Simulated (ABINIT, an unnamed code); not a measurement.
# Rb2Te (Fm-3m): one start, several treatments of the self-energy

Wanted: the gap of Rb2Te (Fm-3m) under several approximations, with cost.

Calculated with ABINIT 10.8.3; LDA and many-body steps on it, plane waves.

## Step 1: Set-up

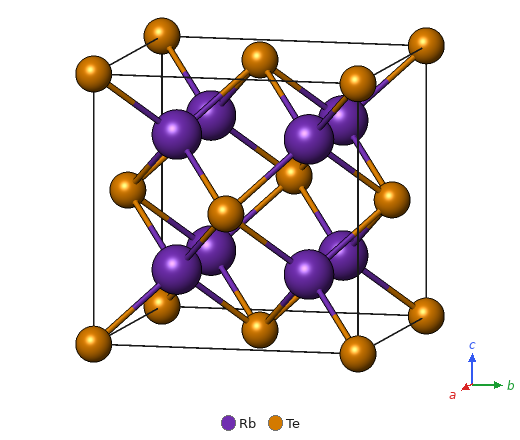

Start, viewed slightly off an axis; rubidium purple, tellurium orange. This picture shows the conventional cell, with its axes. Some periodic images of atoms are drawn too.

The cell and positions are those that the Materials Project relaxed with its own functionals (PBE, PBE+U or r2SCAN), kept fixed. Spin-orbit coupling is left out unless a step names it.

## Step 2: Empty states on the mesh, 2×2×2 mesh, 413 bands

This step: ABINIT 10.8.3; DFT, LDA, plane waves, norm-conserving pseudopotentials.

The sums over transitions need many empty states on a uniform mesh; this step solves for them.

File run.abi:

```
acell 3*1.0 Angstrom
rprim 
  -0.000000000000 4.281104429000 4.281104429000
  4.281104429000 -0.000000000000 4.281104429000
  4.281104429000 4.281104429000 -0.000000000000
ntypat 2
znucl 37 52
natom 3
typat 1 1 2
xred 
  0.250000000000 0.250000000000 0.250000000000
  0.750000000000 0.750000000000 0.750000000000
  0.000000000000 0.000000000000 0.000000000000
pp_dirpath "pseudos"
pseudos "Rb.upf, Te.upf"
ecut 39
ngkpt 2 2 2
nshiftk 1
shiftk 0 0 0
kptopt 1
chksymbreak 0
iscf -2
irdden 1
istwfk *1
nband 413
nbdbuf 36
tolwfr 1e-09
nstep 60
prtvol 0
indata_prefix "in"
outdata_prefix "out"
tmpdata_prefix "tmp"
```

The run is started by

```sh
$ OMP_NUM_THREADS=1 mpirun -n 3 abinit run.abi > log
```

Numbers of over 12 decimals in the logs are rounded to 6 here.

The log of the run:

```text
.Version 10.8.3 of ABINIT. v10.8.2 released Aug 2026.

 Symmetries : space group Fm -3 m (#225); Bravais cF (face-center cubic)
[... echo of the input left out ...]
== DATASET  1 ==================================================================
-   mpi_nproc: 3, omp_nthreads: 1 (-1 if OMP is not activated)

--- !DatasetInfo
iteration_state: {dtset: 1, }
dimensions: {natom: 3, nkpt: 3, mband: 413, nsppol: 1, nspinor: 1, nspden: 1, mpw: 12339, }
cutoff_energies: {ecut:  39.0, pawecutdg:  -1.0, }
[...]
3.67461    3.67461    3.67461    3.69081    3.69081    3.69081    3.70147    3.70147
   3.70147    3.74079    3.74093    3.74135    3.75564    3.75716    3.76704    3.76792
   3.76970    3.77153    3.77205    3.77233    3.77525
 prteigrs : prtvol=0 or 1, do not print more k-points.

== END DATASET(S) ==============================================================
================================================================================

 -outvars: echo values of variables after computation  --------
            nband         413
             nkpt           3
          spgroup         225
 [... the other variables as echoed above ...]

 Calculation completed.
```

Run time: 7.1 min. Hardware: 3 MPI ranks of Intel Xeon 6975P-C (Granite Rapids), shared host; peak memory 0.64 GiB.

Numbers from this step:

```
gap                                                           : 1.648 eV
k of the valence top                                          : 0.5, 0.5, 0
k of the conduction bottom                                    : 0, 0, 0
least direct gap                                              : 1.851 eV
k points computed                                             : 3
lowest point of the top converged band, above the valence top : 94.7590 eV
```

On this mesh the gap is 1.648 eV.

The density comes from a self-consistent run that is not shown.

## Step 3: Screening, 2×2×2 mesh, 166 bands, screening to 114.3 eV

The RPA dielectric matrix is built and inverted for each q.

This step: RPA screening on LDA, plane waves, norm-conserving pseudopotentials.

run.abi: that of step 2 with these lines changed.

```diff
@@ -21,10 +21,11 @@
 chksymbreak 0
-iscf -2
-irdden 1
 istwfk *1
-nband 413
-nbdbuf 36
-tolwfr 1e-09
-nstep 60
-prtvol 0
+occopt 1
+irdwfk 1
+optdriver 3
+nband 166
+ecuteps 4.2
+inclvkb 2
+awtr 1
+symchi 1
 indata_prefix "in"
```

The run is started by

```sh
$ OMP_NUM_THREADS=1 mpirun -n 4 abinit run.abi > log
```

The log of the run:

```text
.Version 10.8.3 of ABINIT. v10.8.2 released Aug 2026.

 Symmetries : space group Fm -3 m (#225); Bravais cF (face-center cubic)
[... echo of the input left out ...]
== DATASET  1 ==================================================================
-   mpi_nproc: 4, omp_nthreads: 1 (-1 if OMP is not activated)

--- !DatasetInfo
iteration_state: {dtset: 1, }
dimensions: {natom: 3, nkpt: 3, mband: 166, nsppol: 1, nspinor: 1, nspden: 1, mpw: 12339, }
cutoff_energies: {ecut:  39.0, pawecutdg:  -1.0, }
electrons: {nelect:   4.20000000E+01, charge:   0.00000000E+00, occopt:   1.00000000E+00, tsmear:   1.00000000E-02, }

 SCREENING: Calculation of the susceptibility and dielectric matrices

 Based on a program developped by R.W. Godby, V. Olevano, G. Onida, and L. Reining.
 Incorporated in ABINIT by V. Olevano, G.-M. Rignanese, and M. Torrent.
.Using double precision arithmetic ; gwpc =  8

[... cell and pseudopotentials left out ...]
--------------------------------------------------------------------------------

 ==== K-mesh for the wavefunctions ====
 Number of points in the irreducible wedge :     3
[... list of points left out ...]
 Together with 48 symmetry operations and time-reversal symmetry
 yields     8 points in the full Brillouin Zone.

 ==== Q-mesh for the screening function ====
 Number of points in the irreducible wedge :     3
[... list of points left out ...]
 Together with 48 symmetry operations and time-reversal symmetry
 yields     8 points in the full Brillouin Zone.

 setmesh: FFT mesh size selected  =    45x   45x   45
          total number of points  =        91125

 vcoul_init : cutoff-mode = AUXILIARY_FUNCTION
 q-points for optical limit:   1
     1)      0.000010    0.000020    0.000030

- screening: taking advantage of time-reversal symmetry
- Maximum band index for partially occupied states nbvw = 21
- Remaining bands to be divided among processors   nbcw = 145
- Number of bands treated by each node ~36

 Number of electrons calculated from density =   42.0000; Expected =   42.0000
 average of density, n =  0.039660
 r_s =    1.8191
 omega_plasma =   19.2103 [eV]

 calculating chi0 at frequencies [eV] :
  1    0.000000E+00    0.000000E+00
  2    0.000000E+00    1.921026E+01

--------------------------------------------------------------------------------
  q-point number  1        q = ( 0.000000, 0.000000, 0.000000) [r.l.u.]
--------------------------------------------------------------------------------
[... chi0 elements left out ...]
 For q-point:  0.000010 0.000020 0.000030
  dielectric constant =   4.5677
  dielectric constant without local fields =   5.7203

  Average fulfillment of the sum rule on Im[epsilon] for q-point    1 :     60.19  [%]
[... wings left out ...]
  q-point number  2        q = ( 0.500000, 0.000000, 0.000000) [r.l.u.]
--------------------------------------------------------------------------------
[... chi0 elements left out ...]
  Average fulfillment of the sum rule on Im[epsilon] for q-point    2 :     64.63  [%]

 [... 1 further q-points ...]
```

Elapsed: 28 s, on 4 MPI ranks; peak memory 1.8 GiB; 1.9 min of CPU time.

Numbers from this step:

* ε∞ with local fields, on this mesh, along the program's q direction: 4.568
* the same without local fields: 5.720
* plasma frequency: 19.21 eV
* plane waves in the screening matrix: 411

Local fields lower ε∞ by 20 %. On a Γ-centred mesh this coarse the value itself is usually too large, while a short band sum pulls it down.

## Step 4: G0W0, Godby-Needs plasmon pole

The self-energy is evaluated for the states that the input lists, and the levels follow from it, in one-shot runs by the linearised quasiparticle equation.

This step: G0W0 on LDA, plane waves, norm-conserving pseudopotentials.

run.abi: that of step 3 with these lines changed.

```diff
@@ -24,8 +24,17 @@
 irdwfk 1
-optdriver 3
+optdriver 4
 nband 166
+gwcalctyp 0
+ecutsigx 39
+symsigma 1
+nkptgw 2
+kptgw 
+  0.5000000000 0.5000000000 0.0000000000
+  0.0000000000 0.0000000000 0.0000000000
+bdgw 
+  20 23
+  19 24
 ecuteps 4.2
-inclvkb 2
-awtr 1
-symchi 1
+irdscr 1
+ppmodel 1
 indata_prefix "in"
```

The log of the run:

```text
.Version 10.8.3 of ABINIT. v10.8.2 released Aug 2026.

 Symmetries : space group Fm -3 m (#225); Bravais cF (face-center cubic)
[... echo of the input left out ...]
== DATASET  1 ==================================================================
-   mpi_nproc: 4, omp_nthreads: 1 (-1 if OMP is not activated)

--- !DatasetInfo
iteration_state: {dtset: 1, }
dimensions: {natom: 3, nkpt: 3, mband: 166, nsppol: 1, nspinor: 1, nspden: 1, mpw: 12339, }
cutoff_energies: {ecut:  39.0, pawecutdg:  -1.0, }
electrons: {nelect:   4.20000000E+01, charge:   0.00000000E+00, occopt:   1.00000000E+00, tsmear:   1.00000000E-02, }

 SIGMA: Calculation of the GW corrections

 Based on a program developped by R.W. Godby, V. Olevano, G. Onida, and L. Reining.
 Incorporated in ABINIT by V. Olevano, G.-M. Rignanese, and M. Torrent.
.Using double precision arithmetic ; gwpc =  8

[... cell and pseudopotentials left out ...]
--------------------------------------------------------------------------------

 ==== K-mesh for the wavefunctions ====
 Number of points in the irreducible wedge :     3
[... list of points left out ...]
 Together with 48 symmetry operations and time-reversal symmetry
 yields     8 points in the full Brillouin Zone.

 ==== Q-mesh for screening function ====
 Number of points in the irreducible wedge :     3
[... list of points left out ...]
 Together with 48 symmetry operations and time-reversal symmetry
 yields     8 points in the full Brillouin Zone.

 vcoul_init : cutoff-mode = AUXILIARY_FUNCTION
 q-points for optical limit:   1
     1)      0.000010    0.000020    0.000030
 setmesh: FFT mesh size selected  =    72x   72x   72
          total number of points  =       373248

 Number of electrons calculated from density =   42.0000; Expected =   42.0000
 average of density, n =  0.039660
 r_s =    1.8191
 omega_plasma =   19.2103 [eV]

 === KS Band Gaps ===
  >>>> For spin  1
   Minimum direct gap =   1.8515 [eV], located at k-point      :   0.0000  0.0000  0.0000
   Fundamental gap    =   1.6480 [eV], Top of valence bands at :   0.5000  0.5000  0.0000
                                       Bottom of conduction at :   0.0000  0.0000  0.0000
 SIGMA fundamental parameters:
 PLASMON POLE MODEL  1
 number of plane-waves for SigmaX                12339
 number of plane-waves for SigmaC and W            411
 number of plane-waves for wavefunctions         12339
 number of bands                                   166
 number of independent spin polarizations            1
 number of spinorial components                      1
 number of k-points in IBZ                           3
 number of q-points in IBZ                           3
 number of symmetry operations                      48
 number of k-points in BZ                            8
 number of q-points in BZ                            8
 number of frequencies for dSigma/dE                 9
 frequency step for dSigma/dE [eV]                0.25
 number of omega for Sigma on real axis              0
 max omega for Sigma on real axis  [eV]           0.00
 zcut for avoiding poles [eV]                     0.10

 EPSILON^-1 parameters (SCR file):
 dimension of the eps^-1 matrix on file            411
 dimension of the eps^-1 matrix used               411
 number of plane-waves for wavefunctions         12339
 number of bands                                   166
 number of q-points in IBZ                           3
 number of frequencies                               2
 number of real frequencies                          1
 number of imag frequencies                          1

 matrix elements of self-energy operator (all in [eV])

 Perturbative Calculation

--- !SelfEnergy_ee
iteration_state: {dtset: 1, }
kpoint     : [   0.500,    0.500,    0.000, ]
spin       : 1
KS_gap     :    2.845
QP_gap     :    3.922
Delta_QP_KS:    1.077
data: !SigmaeeData |
     Band     E0 <VxcDFT>   SigX SigC(E0)      Z dSigC/dE  Sig(E)    E-E0       E
       20   0.338 -11.563 -13.529   1.309   0.790  -0.265 -12.082  -0.520  -0.181
       21   0.338 -11.563 -13.529   1.309   0.790  -0.265 -12.082  -0.520  -0.181
       22   3.183  -5.514  -2.124  -2.721   0.834  -0.199  -4.956   0.558   3.741
       23   4.109  -7.358  -3.084  -3.028   0.825  -0.213  -6.331   1.027   5.136

--- !SelfEnergy_ee
iteration_state: {dtset: 1, }
kpoint     : [   0.000,    0.000,    0.000, ]
spin       : 1
KS_gap     :    1.852
QP_gap     :    3.118
Delta_QP_KS:    1.267
data: !SigmaeeData |
     Band     E0 <VxcDFT>   SigX SigC(E0)      Z dSigC/dE  Sig(E)    E-E0       E
       19   0.135 -11.127 -13.066   1.283   0.790  -0.266 -11.645  -0.519  -0.384
       20   0.135 -11.127 -13.066   1.283   0.790  -0.266 -11.645  -0.519  -0.384
       21   0.135 -11.127 -13.066   1.283   0.790  -0.266 -11.645  -0.519  -0.384
       22   1.987  -6.487  -2.827  -2.761   0.832  -0.202  -5.739   0.748   2.734
       23   4.592  -7.471  -3.104  -3.022   0.824  -0.214  -6.363   1.108   5.700
       24   4.592  -7.471  -3.104  -3.022   0.824  -0.214  -6.363   1.108   5.700

== END DATASET(S) ==============================================================
================================================================================

 -outvars: echo values of variables after computation  --------
           etotal      0.0000000000E+00
            nband         166
             nkpt           3
          spgroup         225
 [... the other variables as echoed above ...]

 Calculation completed.
```

It took 14 s on 4 MPI ranks; peak memory 1.7 GiB.

This step gave:

| Item | Value |
| --- | --- |
| G0W0 gap on the points computed | 2.915 eV |
| starting gap on the mesh | 1.648 eV |
| k of the valence top | 0.5, 0.5, 0 |
| k of the conduction bottom | 0, 0, 0 |
| Z at the valence top | 0.79 |
| Z at the conduction bottom | 0.832 |
| least direct G0W0 gap on the computed points | 3.118 eV |

The gap on the mesh goes from 1.65 eV to 2.92 eV, a correction of +1.27 eV.

## Step 5: G0W0, von der Linden-Horsch plasmon pole

run.abi: that of step 4 with these lines changed.

```diff
@@ -38,3 +38,3 @@
 irdscr 1
-ppmodel 1
+ppmodel 3
 indata_prefix "in"
```

The log of the run:

```text
.Version 10.8.3 of ABINIT. v10.8.2 released Aug 2026.

 Symmetries : space group Fm -3 m (#225); Bravais cF (face-center cubic)
[... echo of the input left out ...]
== DATASET  1 ==================================================================
-   mpi_nproc: 4, omp_nthreads: 1 (-1 if OMP is not activated)

--- !DatasetInfo
iteration_state: {dtset: 1, }
dimensions: {natom: 3, nkpt: 3, mband: 166, nsppol: 1, nspinor: 1, nspden: 1, mpw: 12339, }
cutoff_energies: {ecut:  39.0, pawecutdg:  -1.0, }
electrons: {nelect:   4.20000000E+01, charge:   0.00000000E+00, occopt:   1.00000000E+00, tsmear:   1.00000000E-02, }

 SIGMA: Calculation of the GW corrections

 Based on a program developped by R.W. Godby, V. Olevano, G. Onida, and L. Reining.
 Incorporated in ABINIT by V. Olevano, G.-M. Rignanese, and M. Torrent.
.Using double precision arithmetic ; gwpc =  8

[... cell and pseudopotentials left out ...]
--------------------------------------------------------------------------------

 ==== K-mesh for the wavefunctions ====
 Number of points in the irreducible wedge :     3
[... list of points left out ...]
 Together with 48 symmetry operations and time-reversal symmetry
 yields     8 points in the full Brillouin Zone.

 ==== Q-mesh for screening function ====
 Number of points in the irreducible wedge :     3
[... list of points left out ...]
 Together with 48 symmetry operations and time-reversal symmetry
 yields     8 points in the full Brillouin Zone.

 vcoul_init : cutoff-mode = AUXILIARY_FUNCTION
 q-points for optical limit:   1
     1)      0.000010    0.000020    0.000030
 setmesh: FFT mesh size selected  =    72x   72x   72
          total number of points  =       373248

 Number of electrons calculated from density =   42.0000; Expected =   42.0000
[...]
number of omega for Sigma on real axis              0
 max omega for Sigma on real axis  [eV]           0.00
 zcut for avoiding poles [eV]                     0.10

 EPSILON^-1 parameters (SCR file):
 dimension of the eps^-1 matrix on file            411
 dimension of the eps^-1 matrix used               411
 number of plane-waves for wavefunctions         12339
 number of bands                                   166
 number of q-points in IBZ                           3
 number of frequencies                               2
 number of real frequencies                          1
 number of imag frequencies                          1

 matrix elements of self-energy operator (all in [eV])

 Perturbative Calculation

--- !SelfEnergy_ee
iteration_state: {dtset: 1, }
kpoint     : [   0.500,    0.500,    0.000, ]
spin       : 1
KS_gap     :    2.845
QP_gap     :    4.183
Delta_QP_KS:    1.338
data: !SigmaeeData |
     Band     E0 <VxcDFT>   SigX SigC(E0)      Z dSigC/dE  Sig(E)    E-E0       E
       20   0.338 -11.563 -13.529   0.834   0.873  -0.146 -12.551  -0.988  -0.649
       21   0.338 -11.563 -13.529   0.834   0.873  -0.146 -12.551  -0.988  -0.649
       22   3.183  -5.514  -2.124  -3.004   0.909  -0.100  -5.164   0.351   3.534
[...]
--- !SelfEnergy_ee
iteration_state: {dtset: 1, }
kpoint     : [   0.000,    0.000,    0.000, ]
spin       : 1
KS_gap     :    1.852
QP_gap     :    3.365
Delta_QP_KS:    1.513
data: !SigmaeeData |
     Band     E0 <VxcDFT>   SigX SigC(E0)      Z dSigC/dE  Sig(E)    E-E0       E
[...]
23   4.592  -7.471  -3.104  -3.377   0.900  -0.111  -6.580   0.892   5.483
       24   4.592  -7.471  -3.104  -3.377   0.900  -0.111  -6.580   0.892   5.483

== END DATASET(S) ==============================================================
================================================================================

 -outvars: echo values of variables after computation  --------
           etotal      0.0000000000E+00
            nband         166
             nkpt           3
          spgroup         225
 [... the other variables as echoed above ...]

 Calculation completed.
```

Elapsed: 11 s, on 4 MPI ranks; peak memory 1.9 GiB.

This step gave:

```
G0W0 gap on the points computed              : 3.143 eV
starting gap on the mesh                     : 1.648 eV
k of the valence top                         : 0.5, 0.5, 0
k of the conduction bottom                   : 0, 0, 0
Z at the valence top                         : 0.873
Z at the conduction bottom                   : 0.905
least direct G0W0 gap on the computed points : 3.365 eV
```

Against G0W0 in ABINIT (2×2×2 mesh, 166 bands, screening to 114.3 eV, Godby-Needs plasmon pole), the gap moves by +0.228 eV.

(Continued in part 2 of 2.)

[Paths, hosts, dates, memory and timing lines, banners, echoed tables and standing remarks are left out of the program output.]

[Logs are printed without paths, hosts, clocks, repeated set-up lines and the standing remarks that a program may print on its own settings, such as how far it seeks lower states.]

[Runs of the session that timed out or met a known fault of the program may be left out.]

[Hosts, paths, dates, database ids (printed as entryN), source tags and the programs' standing remarks are cut or masked in the printed files.]

[G0W0 gaps are taken among the corrected bands and points alone; a level outside them can change the order at an edge.]

[Where the unnamed code stands beside ABINIT at settings called matched, ABINIT's density can come from a denser mesh and the files from another edition; pairs whose starting gaps differed by over 0.03 eV were left out, so agreement reads better than it is.]
